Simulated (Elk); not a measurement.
Program: Elk.

```
tasks
  0
  110
  115

xctype
  20

rgkmax
  8.0

gmaxvr
  16.0

lmaxapw
  10

lmaxo
  7

lmaxi
  3

nrmtscf
  2.0

nempty
  8

epspot
  1e-06

epsengy
  1e-05

maxscl
  120

hmaxvr
  6.0

lradstp
  4

swidth
  0.0005

tforce
  .true.

ptnucl
  .false.

sppath
  './'

avec
  0.00000000000 4.85621819506 4.85621819506
  4.85621819506 0.00000000000 4.85621819506
  4.85621819506 4.85621819506 0.00000000000

atoms
  2
  'Sr.in'
  1
  0.000000000000 0.000000000000 0.000000000000   0.000 0.000 0.000
  'O.in'
  1
  0.500000000000 0.500000000000 0.500000000000   0.000 0.000 0.000

ngridk
  9 9 9
```

Command:
```bash
OMP_NUM_THREADS=1 elk
```

- system: SrO (Fm-3m, 2 atoms in the cell)
- method: DFT, PBE, all-electron APW+lo, Dirac cores, scalar-relativistic bands (Elk 11.2.3, patched build); R·Gmax 8, smearing of 0.014 eV, 9×9×9 k-mesh

How does the iteration go?

Answer. The run gave up at step 120 without converging. The potential change stalls around 9 × 10⁻⁵ from about step 12 on.

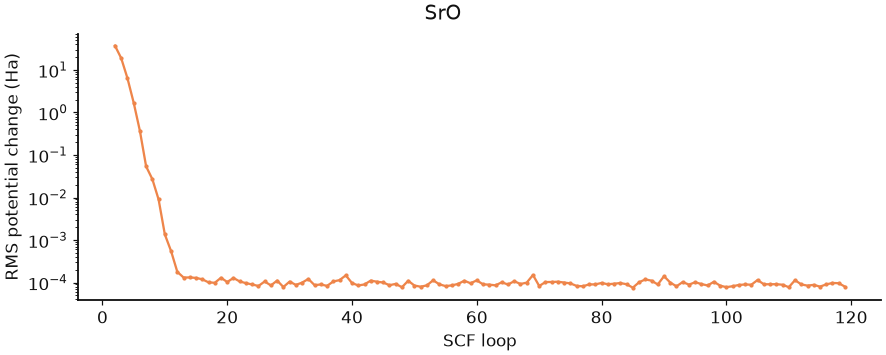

SCF loops of a calculation: RMS potential change. The target for the potential change is 10⁻⁶ Ha, and the program also tests an averaged energy change.

Run time: the Elk run behind this (2 atoms in its input) lasted 2.5 min of wall time on one thread of Arm Neoverse N1. The host was shared with other jobs, which can slow a run.
